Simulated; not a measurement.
Run report: Al$_{2}$Ga$_{2}$As$_{4}$CO, single-point calculation (part 1 of 2)

The run: single-point calculation of Al$_{2}$Ga$_{2}$As$_{4}$CO (slab, 10 atoms in the cell). Method and program: DFT PBE+D3(BJ), scalar-relativistic, plane waves, PAW, PAW set soft_1, no spin polarisation.

The structure derives from a Materials Project entry. Figures and captions count atoms from 1; the log counts them from 0 in places.

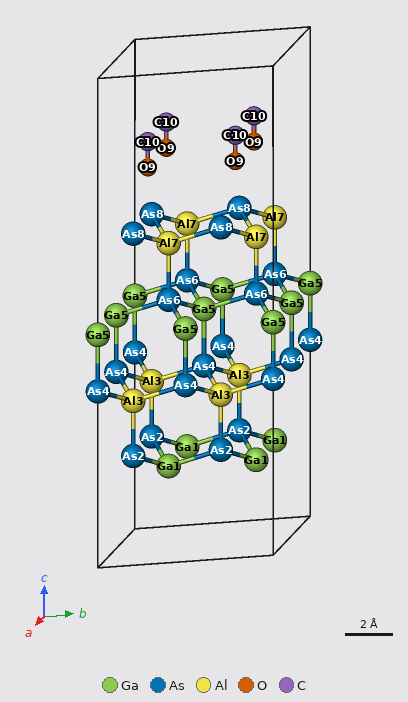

The structure (ball-and-stick view of the 2 × 2 repeat of the cell, with the vacuum cut short, seen slightly off an axis; atoms are numbered from 1 in the order of the input). An atom can appear more than once, as a periodic image.

### Input
```yaml
crystal:
  lattice:
    - [4.0106007641, 0.0, 0.0]
    - [-2.005300382, 3.4732821461, 0.0]
    - [0.0, 0.0, 29.2697541615]
  atoms:
    - { symbol: Ga, position: [0.3333333333, 0.6666666667, 0.1366598427] }
    - { symbol: As, position: [0.6666666667, 0.3333333333, 0.1649450296] }
    - { symbol: Al, position: [0.6666666667, 0.3333333333, 0.2487721165] }
    - { symbol: As, position: [0.0, 0.0, 0.276242523] }
    - { symbol: Ga, position: [0.0, 0.0, 0.362241119] }
    - { symbol: As, position: [0.3333333333, 0.6666666667, 0.3892978337] }
    - { symbol: Al, position: [0.3333333333, 0.6666666667, 0.475419795] }
    - { symbol: As, position: [0.6666666667, 0.3333333333, 0.5028998221] }
    - { symbol: O, position: [0.6666666667, 0.5, 0.6019782081] }
    - { symbol: C, position: [0.6666666667, 0.5, 0.6412679129] }
basis:
  ecutwfc: 420
kpoints:
  mp_grid: { grid: [9, 9, 1] }
hamiltonian:
  xc: pbe
  pseudopotentials: { kind: paw, paw: { folder: soft_1 } }
  dispersion: d3bj
scf:
  occupations: { method: gaussian, width: 0.05 }
output:
  forces: true
  eigenvalues: true
  write_density: true
  write_potential: true
  elf: true
  volumetric_format: npy
efield:
  axis: 3
  dipole_correction: true
  ramp_width: 0.04
```

Command:
```bash
dft run input.yaml --threads 1 --pin off --max-ram 3072MiB --backend cpu --events-out ev --progress --plain --runs-dir out
```

### Log
```
Engine: dft, x86_64-unknown-linux-gnu
Pseudopotentials: kind: paw
Pseudopotential: Ga, paw, valence charge 13, recommended cutoff 420 eV (normal), [file]
Pseudopotential: As, paw, valence charge 15, recommended cutoff 420 eV (normal), [file]
Pseudopotential: Al, paw, valence charge 3, recommended cutoff 420 eV (normal), [file]
Pseudopotential: O, paw, valence charge 6, recommended cutoff 420 eV (normal), [file]
Pseudopotential: C, paw, valence charge 4, recommended cutoff 420 eV (normal), [file]
Functional definition: PBE
  parameter kappa = 0.804
  parameter beta = 0.06672455060314922
  exchange = pbe_x(kappa = kappa, mu = beta*pi^2/3)
  correlation = pbe_c(beta = beta)
Crystal: 10 atoms, lattice volume = 407.726 Å³
Basis set: ecut = 420 eV, 8029 PW (Γ), exchange–correlation on 54×54×400 points (8 copies of the dense FFT grid, shifted against one another)
Bands: 62, of which v1, the nominal top of the filled ones, is band 51 counted from 1 (50 counted from 0)
Symmetry: 1 space group operations
Space group: P1 (ITA 1), of the structure as read, at distance tolerance 7.4e-5 Å
k-points: 41 of 81 (time reversal used)
Non-local potential: Ga, projectors of the file, l = 0: 2, l = 1: 2, l = 2: 3, l = 3: 1
Non-local potential: As, projectors of the file, l = 0: 2, l = 1: 2, l = 2: 3, l = 3: 1
Non-local potential: Al, projectors of the file, l = 0: 2, l = 1: 2, l = 2: 1
Non-local potential: O, projectors of the file, l = 0: 2, l = 1: 2, l = 2: 1
Non-local potential: C, projectors of the file, l = 0: 2, l = 1: 2, l = 2: 1
PAW form: soft (Blöchl's): semilocal exchange-correlation on the pseudo side does not see the compensation charge
PAW one-centre angular grid: Ga, 590 points (default); XC on 64 Gauss nodes
PAW one-centre angular grid: As, 590 points (default); XC on 64 Gauss nodes
PAW one-centre angular grid: Al, 110 points (default); XC on 64 Gauss nodes
PAW one-centre angular grid: O, 110 points (default); XC on 64 Gauss nodes
PAW one-centre angular grid: C, 110 points (default); XC on 64 Gauss nodes
Initial wavefunctions: pseudopotential atomic-orbital guess
Functional: x = pbe(κ = 0.804, μ = 0.2195149727645171), c = pbe(β = 0.06672455060314922)
SCF iter   1: F=—  HF=-28887.967137 eV  |F-HF|=—  |Δ(HF+E_count)|=         —  Δρ=4.01e-2  dr2=2.16e1  ethr=3.10e-3  p=0.000 e·Å  D=1.77e-6 V/Å  ΔV_dip=-0.00 eV  dr2_dipole=1.02e1  V_vac-E_F(+/−)=6.08/6.08 eV  ⟨swp⟩=7.1  Hψ=10741  notcnv=0  defer=10
efield: sawtooth ramp at fractional position 0.8690 (placed from the atoms, in the widest stretch of the axis that holds none; the zero of the levels goes with the place), width 0.0400; the density the first Hamiltonian is built on has a dipole p = 0.000 e·Å; the dipole correction subtracts the counter field D = 1.77e-6 V/Å, which shifts the + side's vacuum level by -0.00 eV against the − side's; the planar-averaged density in the ramp window peaks in size at 5.0e-6 e/Å³
preconditioner: auto → Resta (q_TF=auto, 2.166 Å⁻¹)  ε∞=2.5  [insulator: Δε(μ)=1.250 eV  Ē_g=11.523 eV  σ=0.050 eV  W_gap=1.00  n_scr=86 (ndim 8)  ℏωp=14.2 eV  f_vac=0.433  D(μ)=0.00/eV (n_scr^D=0)  ε∞_Penn≈2.5  vacuum switching on, ρ_ref=9.6e-3 e/Å³]
SCF iter   2: F=—  HF=-28974.191390 eV  |F-HF|=—  |Δ(HF+E_count)|=    8.62e1  Δρ=1.58e-1  dr2=6.11e3  ethr=3.10e-3  p=-1.393 e·Å  D=-6.18e-1 V/Å  ΔV_dip=18.09 eV  dr2_dipole=7.18e3  V_vac-E_F(+/−)=13.46/-4.63 eV  ⟨swp⟩=19.5  Hψ=21301  notcnv=0  defer=175  recentre
preconditioner: auto → LDOS  [insulator: Δε(μ)=0.173 eV  Ē_g=9.654 eV  σ=0.050 eV  W_gap=0.85  n_scr=86 (ndim 8)  ℏωp=13.0 eV  f_vac=0.439  D(μ)=3.68/eV (n_scr^D=10)  ε∞_Penn≈2.8  β→1.0]
SCF iter   3: F=—  HF=-28887.766825 eV  |F-HF|=—  |Δ(HF+E_count)|=    8.64e1  Δρ=3.78e-2  dr2=2.05e1  ethr=3.10e-3  p=0.024 e·Å  D=1.08e-2 V/Å  ΔV_dip=-0.32 eV  dr2_dipole=1.04e1  V_vac-E_F(+/−)=5.74/6.07 eV  ⟨swp⟩=8.3  Hψ=10996  notcnv=0  defer=187
SCF iter   4: F=—  HF=-28887.213951 eV  |F-HF|=—  |Δ(HF+E_count)|=   5.53e-1  Δρ=3.60e-2  dr2=1.72e1  ethr=3.10e-3  p=-0.015 e·Å  D=-6.52e-3 V/Å  ΔV_dip=0.19 eV  dr2_dipole=8.44e0  V_vac-E_F(+/−)=6.00/5.81 eV  ⟨swp⟩=4.2  Hψ=3414  notcnv=0  defer=192
SCF iter   5: F=—  HF=-28886.174917 eV  |F-HF|=—  |Δ(HF+E_count)|=    1.04e0  Δρ=2.61e-2  dr2=2.81e0  ethr=3.10e-3  p=-0.050 e·Å  D=-2.20e-2 V/Å  ΔV_dip=0.64 eV  dr2_dipole=3.36e-1  V_vac-E_F(+/−)=5.70/5.07 eV  ⟨swp⟩=5.9  Hψ=3837  notcnv=0  defer=190
SCF iter   6: F=—  HF=-28888.349163 eV  |F-HF|=—  |Δ(HF+E_count)|=    2.17e0  Δρ=2.74e-2  dr2=1.16e2  ethr=2.76e-3  p=-0.177 e·Å  D=-7.85e-2 V/Å  ΔV_dip=2.30 eV  dr2_dipole=7.47e1  V_vac-E_F(+/−)=5.32/3.05 eV  ⟨swp⟩=6.4  Hψ=4915  notcnv=0  defer=141  recentre
SCF iter   7: F=—  HF=-28890.015126 eV  |F-HF|=—  |Δ(HF+E_count)|=    1.67e0  Δρ=3.04e-2  dr2=1.85e2  ethr=2.76e-3  p=-0.238 e·Å  D=-1.06e-1 V/Å  ΔV_dip=3.10 eV  dr2_dipole=1.19e2  V_vac-E_F(+/−)=5.86/2.79 eV  ⟨swp⟩=5.5  Hψ=3901  notcnv=0  defer=110
SCF iter   8: F=—  HF=-28886.488895 eV  |F-HF|=—  |Δ(HF+E_count)|=    3.53e0  Δρ=1.63e-2  dr2=4.89e1  ethr=2.76e-3  p=-0.493 e·Å  D=-2.19e-1 V/Å  ΔV_dip=6.40 eV  dr2_dipole=3.89e1  V_vac-E_F(+/−)=8.32/1.95 eV  ⟨swp⟩=6.0  Hψ=5689  notcnv=0  defer=186
SCF iter   9: F=—  HF=-28886.534865 eV  |F-HF|=—  |Δ(HF+E_count)|=   4.60e-2  Δρ=1.70e-2  dr2=1.23e1  ethr=2.76e-3  p=-0.670 e·Å  D=-2.98e-1 V/Å  ΔV_dip=8.71 eV  dr2_dipole=3.75e0  V_vac-E_F(+/−)=9.29/0.62 eV  ⟨swp⟩=6.5  Hψ=5252  notcnv=0  defer=188
SCF iter  10: F=—  HF=-28886.154889 eV  |F-HF|=—  |Δ(HF+E_count)|=   3.80e-1  Δρ=1.26e-2  dr2=3.88e1  ethr=2.76e-3  p=-0.532 e·Å  D=-2.36e-1 V/Å  ΔV_dip=6.91 eV  dr2_dipole=3.16e1  V_vac-E_F(+/−)=7.64/0.76 eV  ⟨swp⟩=5.2  Hψ=4416  notcnv=0  defer=188  recentre
SCF iter  11: F=—  HF=-28885.900390 eV  |F-HF|=—  |Δ(HF+E_count)|=   2.54e-1  Δρ=1.13e-2  dr2=3.08e1  ethr=2.76e-3  p=-0.418 e·Å  D=-1.86e-1 V/Å  ΔV_dip=5.44 eV  dr2_dipole=2.39e1  V_vac-E_F(+/−)=6.96/1.55 eV  ⟨swp⟩=3.9  Hψ=3372  notcnv=0  defer=141
SCF iter  12: F=—  HF=-28885.682306 eV  |F-HF|=—  |Δ(HF+E_count)|=   2.18e-1  Δρ=8.76e-3  dr2=6.98e0  ethr=2.76e-3  p=-0.193 e·Å  D=-8.56e-2 V/Å  ΔV_dip=2.51 eV  dr2_dipole=4.48e0  V_vac-E_F(+/−)=5.73/3.24 eV  ⟨swp⟩=4.7  Hψ=3640  notcnv=0  defer=142
SCF iter  13: F=—  HF=-28885.599615 eV  |F-HF|=—  |Δ(HF+E_count)|=   8.27e-2  Δρ=6.41e-3  dr2=4.34e0  ethr=2.76e-3  p=-0.161 e·Å  D=-7.13e-2 V/Å  ΔV_dip=2.09 eV  dr2_dipole=2.85e0  V_vac-E_F(+/−)=5.72/3.63 eV  ⟨swp⟩=1.3  Hψ=2966  notcnv=0  defer=134
SCF iter  14: F=—  HF=-28885.551325 eV  |F-HF|=—  |Δ(HF+E_count)|=   4.83e-2  Δρ=3.38e-3  dr2=2.78e-1  ethr=2.76e-3  p=-0.126 e·Å  D=-5.58e-2 V/Å  ΔV_dip=1.63 eV  dr2_dipole=2.30e-1  V_vac-E_F(+/−)=5.46/3.82 eV  ⟨swp⟩=1.1  Hψ=2407  notcnv=0  defer=134
SCF iter  15: F=—  HF=-28885.543237 eV  |F-HF|=—  |Δ(HF+E_count)|=   8.09e-3  Δρ=1.48e-3  dr2=3.71e-1  ethr=2.73e-4  p=-0.134 e·Å  D=-5.97e-2 V/Å  ΔV_dip=1.75 eV  dr2_dipole=2.07e-1  V_vac-E_F(+/−)=5.60/3.85 eV  ⟨swp⟩=4.0  Hψ=4160  notcnv=0  defer=145
SCF iter  16: F=—  HF=-28885.546745 eV  |F-HF|=—  |Δ(HF+E_count)|=   3.51e-3  Δρ=2.68e-3  dr2=1.14e0  ethr=2.73e-4  p=-0.131 e·Å  D=-5.80e-2 V/Å  ΔV_dip=1.70 eV  dr2_dipole=8.40e-1  V_vac-E_F(+/−)=5.59/3.89 eV  ⟨swp⟩=3.6  Hψ=2597  notcnv=0  defer=147  recentre
SCF iter  17: F=—  HF=-28885.540773 eV  |F-HF|=—  |Δ(HF+E_count)|=   5.97e-3  Δρ=1.69e-3  dr2=5.39e-1  ethr=2.73e-4  p=-0.153 e·Å  D=-6.78e-2 V/Å  ΔV_dip=1.99 eV  dr2_dipole=3.49e-1  V_vac-E_F(+/−)=5.71/3.72 eV  ⟨swp⟩=3.2  Hψ=2578  notcnv=0  defer=145
SCF iter  18: F=—  HF=-28885.539970 eV  |F-HF|=—  |Δ(HF+E_count)|=   8.02e-4  Δρ=1.61e-3  dr2=3.91e-1  ethr=2.73e-4  p=-0.156 e·Å  D=-6.92e-2 V/Å  ΔV_dip=2.02 eV  dr2_dipole=2.73e-1  V_vac-E_F(+/−)=5.71/3.68 eV  ⟨swp⟩=2.0  Hψ=2971  notcnv=0  defer=132
SCF iter  19: F=—  HF=-28885.537779 eV  |F-HF|=—  |Δ(HF+E_count)|=   2.19e-3  Δρ=3.52e-4  dr2=1.42e-2  ethr=2.73e-4  p=-0.158 e·Å  D=-7.02e-2 V/Å  ΔV_dip=2.06 eV  dr2_dipole=1.02e-2  V_vac-E_F(+/−)=5.72/3.67 eV  ⟨swp⟩=1.2  Hψ=2467  notcnv=0  defer=128
SCF iter  20: F=—  HF=-28885.537699 eV  |F-HF|=—  |Δ(HF+E_count)|=   8.03e-5  Δρ=1.04e-4  dr2=1.35e-3  ethr=1.39e-5  p=-0.159 e·Å  D=-7.07e-2 V/Å  ΔV_dip=2.07 eV  dr2_dipole=6.69e-4  V_vac-E_F(+/−)=5.73/3.66 eV  ⟨swp⟩=1.0  Hψ=2414  notcnv=0  defer=128
SCF iter  21: F=—  HF=-28885.537683 eV  |F-HF|=—  |Δ(HF+E_count)|=   1.63e-5  Δρ=6.07e-5  dr2=3.49e-4  ethr=1.32e-6  p=-0.159 e·Å  D=-7.08e-2 V/Å  ΔV_dip=2.07 eV  dr2_dipole=1.47e-4  V_vac-E_F(+/−)=5.73/3.65 eV  ⟨swp⟩=1.5  Hψ=2450  notcnv=0  defer=128
SCF iter  22: F=—  HF=-28885.537674 eV  |F-HF|=—  |Δ(HF+E_count)|=   8.42e-6  Δρ=3.67e-5  dr2=6.15e-5  ethr=3.43e-7  p=-0.159 e·Å  D=-7.07e-2 V/Å  ΔV_dip=2.07 eV  dr2_dipole=4.17e-5  V_vac-E_F(+/−)=5.72/3.65 eV  ⟨swp⟩=1.5  Hψ=2508  notcnv=0  defer=128
SCF iter  23: F=—  HF=-28885.537675 eV  |F-HF|=—  |Δ(HF+E_count)|=   8.64e-7  Δρ=2.26e-5  dr2=9.30e-6  ethr=6.03e-8  p=-0.159 e·Å  D=-7.08e-2 V/Å  ΔV_dip=2.07 eV  dr2_dipole=4.88e-6  V_vac-E_F(+/−)=5.72/3.65 eV  ⟨swp⟩=1.9  Hψ=2704  notcnv=0  defer=128
SCF iter  24: F=—  HF=-28885.537674 eV  |F-HF|=—  |Δ(HF+E_count)|=   9.59e-7  Δρ=1.38e-5  dr2=3.88e-6  ethr=9.12e-9  p=-0.160 e·Å  D=-7.09e-2 V/Å  ΔV_dip=2.07 eV  dr2_dipole=2.41e-6  V_vac-E_F(+/−)=5.72/3.65 eV  ⟨swp⟩=2.0  Hψ=3704  notcnv=0  defer=128
SCF iter  25: F=—  HF=-28885.537674 eV  |F-HF|=—  |Δ(HF+E_count)|=   2.62e-7  Δρ=5.10e-6  dr2=3.06e-7  ethr=3.81e-9  p=-0.160 e·Å  D=-7.09e-2 V/Å  ΔV_dip=2.07 eV  dr2_dipole=3.65e-10  V_vac-E_F(+/−)=5.72/3.65 eV  ⟨swp⟩=2.0  Hψ=3017  notcnv=0  defer=128
SCF iter  26: F=-28885.537674 eV  HF=-28885.537674 eV  |F-HF|=2.15e-8  |Δ(HF+E_count)|=   7.52e-9  Δρ=2.53e-6  dr2=4.71e-8  ethr=9.80e-11  p=-0.160 e·Å  D=-7.09e-2 V/Å  ΔV_dip=2.08 eV  dr2_dipole=1.58e-8  V_vac-E_F(+/−)=5.72/3.65 eV  ⟨swp⟩=21.5  Hψ=22518  notcnv=0
SCF 1 converged in 26 iterations: F = -28885.537674 eV  dr2 = 4.71e-8
  greatest PAW one-centre occupation: 0.999 electrons in one spin orbital (limit 2), on the As atom at site 7 (counted from 0), in its partial waves of l = 2
```

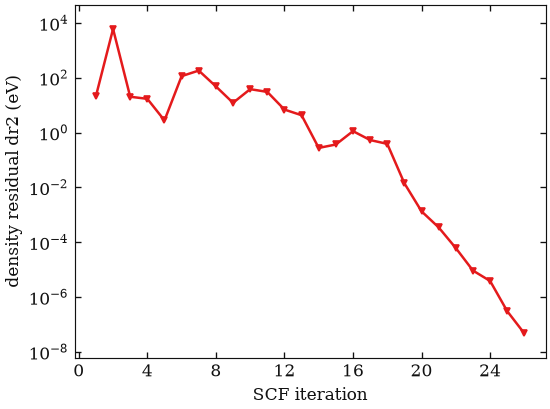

Convergence of the self-consistent field: density residual dr2 against the SCF iteration. The residual falls unevenly and jumps up by a factor of two or more 4 times on the way down.

The PBE+D3(BJ) single point behind this (10 atoms in its input) took 2.3 min of wall time on one thread of Intel Xeon 6975P-C (Granite Rapids), with a peak memory of 1.1 GiB. The host was shared, so the time is rough. The program was a development build.
